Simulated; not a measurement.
## AlCu: single-point calculation

AlCu (P-1, 10 atoms in the cell), computed with DFT, PBEsol, plane waves, PAW, no spin polarisation.

The structure derives from a Materials Project entry.

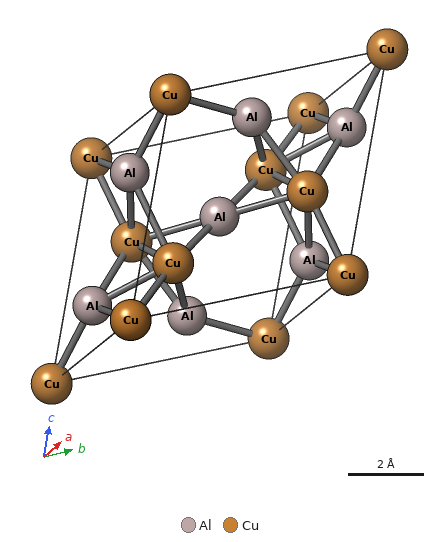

Figure 1. The structure (ball-and-stick view of the cell of the calculation, seen at an oblique angle). An atom can appear more than once, as a periodic image.

## The input
```yaml
crystal:
  lattice:
    - [4.0589765022, 0.0062790364, 0.0028302995]
    - [2.0211863255, 5.9750428535, 0.0031142858]
    - [2.0300810298, 2.0889135407, 5.6144497866]
  atoms:
    - { symbol: Al, position: [0.5, 0.5, 0.5] }
    - { symbol: Al, position: [0.8448686286, 0.4595317637, 0.8506931311] }
    - { symbol: Al, position: [0.1551313714, 0.5404682363, 0.1493068689] }
    - { symbol: Al, position: [0.6223445076, 0.993786776, 0.7615912178] }
    - { symbol: Al, position: [0.3776554924, 0.006213224, 0.2384087822] }
    - { symbol: Cu, position: [0.0, 0.0, 0.0] }
    - { symbol: Cu, position: [0.7416392195, 0.2392494095, 0.2772335965] }
    - { symbol: Cu, position: [0.2583607805, 0.7607505905, 0.7227664035] }
    - { symbol: Cu, position: [0.8906619766, 0.7726507209, 0.4463624388] }
    - { symbol: Cu, position: [0.1093380234, 0.2273492791, 0.5536375612] }
  symmetry: { detect: false }
basis:
  ecutwfc: 420
kpoints:
  mp_grid: { grid: [10, 6, 6] }
hamiltonian:
  xc: pbesol
scf:
  occupations: { method: fermi_dirac, width: 0.1 }
output:
  forces: true
  eigenvalues: true
  stress: true
```

Run on 2 threads of Arm Neoverse V2, 24 GiB of memory available, shared host.

Run as:
```bash
dft run input.yaml --threads 2 --pin off --max-ram 5120MiB --backend cpu --events-out ev --progress --plain --runs-dir out
```

## Log
```
Engine: dft, aarch64-unknown-linux-gnu
Pseudopotentials: kind: paw
Pseudopotential: Al, paw, valence charge 3, recommended cutoff 420 eV (normal), Al.paw
Pseudopotential: Cu, paw, valence charge 19, recommended cutoff 420 eV (normal), Cu.paw
Functional definition: PBEsol
  exchange = pbesol_x
  correlation = pbesol_c
Crystal: 10 atoms, lattice volume = 136.045 Å³
Basis set: ecut = 420 eV, 2683 PW (Γ), exchange–correlation on 60×90×90 points (8 copies of the dense FFT grid, shifted against one another)
Bands: 66, of which v1, the nominal top of the filled ones, is band 55 counted from 1 (54 counted from 0)
Symmetry: 1 space group operations
k-points: 184 of 360 (time reversal used)
Non-local potential: Al, projectors of the file, l = 0: 2, l = 1: 2, l = 2: 1
Non-local potential: Cu, projectors of the file, l = 0: 3, l = 1: 2, l = 2: 3, l = 3: 1
PAW form: soft (Blöchl's): semilocal exchange-correlation on the pseudo side does not see the compensation charge
PAW frozen core: Al, regenerated for the run's functional, and the local potential with it (the file was generated under x = pbe(κ = 0.804, μ = 0.2195149727645171), c = pbe(β = 0.06672455060314922))
PAW frozen core: Cu, regenerated for the run's functional, and the local potential with it (the file was generated under x = pbe(κ = 0.804, μ = 0.2195149727645171), c = pbe(β = 0.06672455060314922))
PAW one-centre angular grid: Al, 110 points (default); XC on 64 Gauss nodes
PAW one-centre angular grid: Cu, 590 points (default); XC on 64 Gauss nodes
Initial density: superposition of atomic densities (neutral atoms: chi_scale 0, normalization atom), corrected by the library's trained network
Initial wavefunctions: pseudopotential atomic-orbital guess
Functional: x = pbesol(κ = 0.804, μ = 0.12345679012345678), c = pbesol(β = 0.046)
SCF iter   1: F=—  HF=-35568.981935 eV  |F-HF|=—  |Δ(HF+E_count)|=         —  Δρ=1.08e-2  dr2=8.57e-2  ethr=1.77e-3  ⟨swp⟩=6.8  Hψ=48633  notcnv=0  defer=158
preconditioner: auto → Kerker (q_TF=auto, 2.633 Å⁻¹)  [metal: Δε(μ)=0.009 eV  Ē_g=7.586 eV  σ=0.100 eV  W_gap=0.02  n_scr=46 (ndim 8)  ℏωp=26.6 eV  f_vac=0.000  D(μ)=2.01/eV (n_scr^D=6)]
SCF iter   2: F=—  HF=-35568.963501 eV  |F-HF|=—  |Δ(HF+E_count)|=   1.84e-2  Δρ=1.32e-3  dr2=2.61e-3  ethr=7.79e-5  ⟨swp⟩=2.0  Hψ=21163  notcnv=0  defer=314
SCF iter   3: F=—  HF=-35568.962475 eV  |F-HF|=—  |Δ(HF+E_count)|=   1.03e-3  Δρ=1.32e-3  dr2=2.15e-3  ethr=2.38e-6  ⟨swp⟩=2.0  Hψ=17188  notcnv=0  defer=314
SCF iter   4: F=—  HF=-35568.962038 eV  |F-HF|=—  |Δ(HF+E_count)|=   4.37e-4  Δρ=4.69e-4  dr2=3.65e-4  ethr=1.96e-6  ⟨swp⟩=1.0  Hψ=11808  notcnv=0  defer=314
SCF iter   5: F=—  HF=-35568.961967 eV  |F-HF|=—  |Δ(HF+E_count)|=   7.12e-5  Δρ=2.88e-4  dr2=1.06e-4  ethr=3.32e-7  ⟨swp⟩=2.0  Hψ=16904  notcnv=0  defer=314
SCF iter   6: F=—  HF=-35568.961942 eV  |F-HF|=—  |Δ(HF+E_count)|=   2.52e-5  Δρ=8.45e-5  dr2=8.45e-6  ethr=9.64e-8  ⟨swp⟩=2.0  Hψ=19109  notcnv=0  defer=314
SCF iter   7: F=—  HF=-35568.961950 eV  |F-HF|=—  |Δ(HF+E_count)|=   8.48e-6  Δρ=2.57e-5  dr2=1.65e-6  ethr=7.68e-9  ⟨swp⟩=2.0  Hψ=20947  notcnv=0  defer=314
SCF iter   8: F=—  HF=-35568.961950 eV  |F-HF|=—  |Δ(HF+E_count)|=   1.67e-7  Δρ=7.52e-6  dr2=1.73e-7  ethr=1.50e-9  ⟨swp⟩=2.1  Hψ=17629  notcnv=0  defer=314
SCF iter   9: F=-35568.961950 eV  HF=-35568.961950 eV  |F-HF|=6.79e-9  |Δ(HF+E_count)|=   2.76e-8  Δρ=1.86e-6  dr2=6.22e-9  ethr=9.09e-11  ⟨swp⟩=9.0  Hψ=46617  notcnv=0
SCF 1 converged in 9 iterations: F = -35568.961950 eV  dr2 = 6.22e-9
  greatest PAW one-centre occupation: 1.000 electrons in one spin orbital (limit 2), on the Cu atom at site 9 (counted from 0), in its partial waves of l = 0
SCF converged after 9 iterations
Free energy (F): -35568.961950 eV
Harris-Foulkes:  -35568.961950 eV  (|F-HF|=6.79e-9)
Internal energy: -35568.895297 eV  (E = F + TS)
E sigma→0 (E₀):  -35568.928623 eV
Entropy (-TS):   -0.066653 eV (-6.665 meV/atom)
Fermi energy:    12.381811 eV
--- Per-component energies (eV) ---
  E_band       = -2206.901159
  E_kinetic    = 1621.565714
  E_local      = -28154.844030  (includes V_loc(G=0)·N_el)
  E_nonlocal   = 1988.873887
  E_hartree    = 12652.303466
  E_xc         = -649.101471
  E_vxc        = -732.035049  (∫ρ·V_xc dr)
  E_paw        = -10388.755469  (= ΣΔE_a)
  E_vpaw       = -2235.080584  (= ΣTr[D̂ρ^β])
  E_aug_tail   = 0.001261  (compensation charges beyond the density's cutoff)
  E_ewald      = -12640.065361
  E_core_change = 1.126706  (= ΣΔE_core)
  E_smearing   = -0.066653  (= −TS)
  E_closure    = -0.000000  (closes the sum)
  Σ components = -35568.961950   (vs F -35568.961950, Δ=0.00e0)
--- Forces (eV/Å), atoms counted from 1 ---
  atom   1  Al     0.00000002    -0.00000034     0.00000025
  atom   2  Al    -0.00004325     0.00172317    -0.00079244
  atom   3  Al     0.00004324    -0.00172325     0.00079216
  atom   4  Al    -0.00053660     0.00003719    -0.00639996
  atom   5  Al     0.00053660    -0.00003703     0.00640010
  atom   6  Cu     0.00000001     0.00000007     0.00000001
  atom   7  Cu     0.00132100    -0.00455442    -0.00280346
  atom   8  Cu    -0.00132103     0.00455418     0.00280372
  atom   9  Cu    -0.00230554    -0.00463115    -0.00088098
  atom  10  Cu     0.00230554     0.00463166     0.00088090
  max |Σ_I F_I| component: 2.96e-7 eV/Å
--- Stress (GPa, compression-positive) ---
       -0.005120      -0.035311      -0.053928
       -0.035311       0.109901      -0.046422
       -0.053928      -0.046422      -0.016043
  P = ⅓ Tr σ = 0.0296 GPa (0.296 kbar)
--- Band table (eV; the first three rows and the last of 184) ---
  k-point 0: bands = ["-101.1764", "-101.1763", "-101.0911", "-101.0910", "-101.0334", "-58.7195", "-58.7177", "-58.6827", "-58.6818", "-58.6645", "-58.6640", "-58.6289", "-58.6278", "-58.6063", "-58.6023", "-58.5987", "-58.5798", "-58.5792", "-58.5240", "-58.5022", "1.3007", "5.4522", "5.5305", "5.6705", "5.8536", "6.6173", "6.6824", "7.2311", "7.3154", "7.4819", "7.5469", "7.6623", "7.6889", "7.7532", "7.8980", "8.0554", "8.1372", "8.1385", "8.2373", "8.2520", "8.4407", "8.4578", "8.5742", "8.6391", "8.7314", "8.7859", "8.9995", "9.0641", "9.3610", "9.5714", "9.6967", "10.0624", "11.7984", "12.1198", "13.2797", "13.5850", "13.6905", "14.3392", "14.4262", "14.6016", "15.6573", "16.2504", "18.4813", "18.5748", "18.6777", "18.8016"]
  k-point 1: bands = ["-101.1763", "-101.1763", "-101.0911", "-101.0910", "-101.0334", "-58.7197", "-58.7175", "-58.6827", "-58.6818", "-58.6645", "-58.6639", "-58.6289", "-58.6278", "-58.6063", "-58.6021", "-58.5987", "-58.5799", "-58.5791", "-58.5241", "-58.5021", "1.4293", "4.4806", "5.2736", "5.9380", "6.2556", "6.6901", "6.9407", "7.2638", "7.3501", "7.5083", "7.6509", "7.6577", "7.6936", "7.7107", "7.9272", "7.9447", "8.0085", "8.1080", "8.2991", "8.4163", "8.4523", "8.4580", "8.6369", "8.7449", "8.7524", "8.8235", "8.9701", "9.0253", "9.3121", "9.5748", "9.8809", "10.4929", "11.4850", "12.3919", "12.8710", "13.0485", "13.5422", "14.2352", "14.5116", "15.1082", "16.2712", "16.6543", "17.2544", "17.5392", "17.8026", "18.2432"]
  k-point 2: bands = ["-101.1763", "-101.1763", "-101.0911", "-101.0911", "-101.0334", "-58.7201", "-58.7172", "-58.6828", "-58.6817", "-58.6645", "-58.6639", "-58.6288", "-58.6278", "-58.6064", "-58.6018", "-58.5987", "-58.5802", "-58.5789", "-58.5243", "-58.5021", "1.8019", "3.4465", "5.0579", "5.7224", "6.6255", "6.9232", "7.0775", "7.3572", "7.4978", "7.6104", "7.6528", "7.6807", "7.6833", "7.7398", "7.8051", "7.9207", "8.0081", "8.0610", "8.3411", "8.4273", "8.4891", "8.6043", "8.6796", "8.7835", "8.9072", "8.9112", "8.9580", "8.9666", "9.2248", "9.5470", "10.9472", "11.2730", "11.3619", "11.6934", "11.9754", "13.3731", "13.7214", "14.1886", "14.4582", "15.0336", "15.6297", "16.0611", "16.3598", "16.9794", "17.6085", "18.2540"]
  k-point 183: bands = ["-101.1763", "-101.1762", "-101.0912", "-101.0910", "-101.0334", "-58.7206", "-58.7181", "-58.6807", "-58.6806", "-58.6653", "-58.6653", "-58.6294", "-58.6291", "-58.6053", "-58.6017", "-58.5988", "-58.5796", "-58.5785", "-58.5241", "-58.5021", "3.7897", "3.9820", "5.9371", "5.9759", "6.2428", "6.3351", "6.7347", "6.7696", "7.2693", "7.4526", "7.5360", "7.7581", "7.8361", "7.9590", "8.0201", "8.1247", "8.1521", "8.2120", "8.2518", "8.2581", "8.4192", "8.5070", "8.6306", "8.6854", "8.7738", "8.8541", "8.9756", "9.0918", "9.1004", "9.1797", "9.1907", "9.2648", "9.8571", "10.1798", "11.0310", "11.6014", "12.4303", "14.5917", "14.5921", "16.4756", "16.7250", "17.0263", "17.1721", "17.2981", "17.7345", "18.0911"]
```

## Results in brief

| quantity | value |
| --- | --- |
| outcome | converged |
| space group (tolerance 0.01 Å) | P-1 (2) |
| electrons treated | 110 |
| free energy | −35568.9620 eV |
| Fermi energy | 12.382 eV |
| gap on the k-point mesh | none (metallic) |
| pressure | 0.03 GPa |
| largest force (length of the vector) | 0.006 eV/Å |
| wall time | 80 s (CPU time 2.7 min) |
| peak memory | 1.2 GiB |

## Remarks

Settings chosen away from the usual ones: scf.occupations.method set to fermi_dirac (from gaussian); crystal.symmetry set to {"detect": false}.
